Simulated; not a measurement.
NiO2 (slab)

```
CELL_PARAMETERS angstrom
2.81117 0.00000 0.00000
-1.40559 2.43454 0.00000
0.00000 0.00000 21.28237
ATOMIC_POSITIONS crystal
O 0.99663 0.99327 0.21144
Ni 0.32997 0.65993 0.25587
O 0.66330 0.32659 0.30030
O 0.66330 0.65993 0.43187
Ni 0.99663 0.32659 0.47630
O 0.32996 0.99325 0.52073
```

Computed without spin polarisation.

Method: DFT PBE+D3(BJ), scalar-relativistic, plane waves, PAW.

Question: Predict the valence pseudo-density and electron localisation function between the atoms.

Answer: Ni–O (1.88 Å): ρ is about 0.81 e/Å³ halfway; the ELF peaks at about 0.85 in the valence shell of O, 0.6 Å from its nucleus, and is about 0.30 at the midpoint.

Question: Metal or insulator at this level of theory?

Answer: It is gapped, with a Kohn–Sham gap of 1.1 eV on the k-point mesh, an upper bound to the gap of this method.

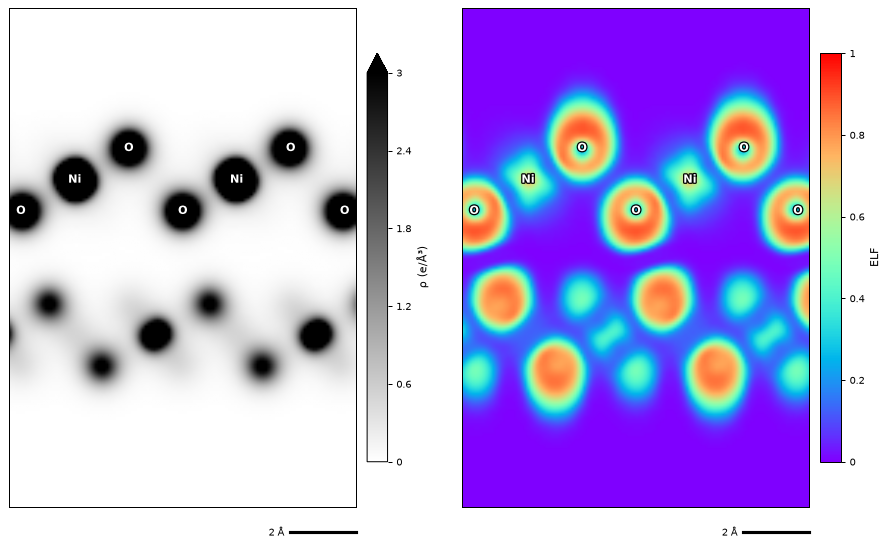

Computed valence pseudo-density and electron localisation function on the (110) plane of the calculation cell, a cut from vacuum to vacuum, in this order. Atoms just off the plane (O, 0.5 Å away and Ni, 0.5 Å away) can leave unmarked features too.

Cost: the PBE+D3(BJ) single point behind this (6 atoms in its input) took 58 s of wall time on one thread of AMD EPYC 7R43 (Zen 3), with a peak memory of 0.57 GiB. Launch command: `dft run input.yaml --threads 1 --pin off --max-ram 3072MiB --backend cpu --events-out ev --progress --plain --runs-dir out`. The host was shared with other jobs. The program was a development build.
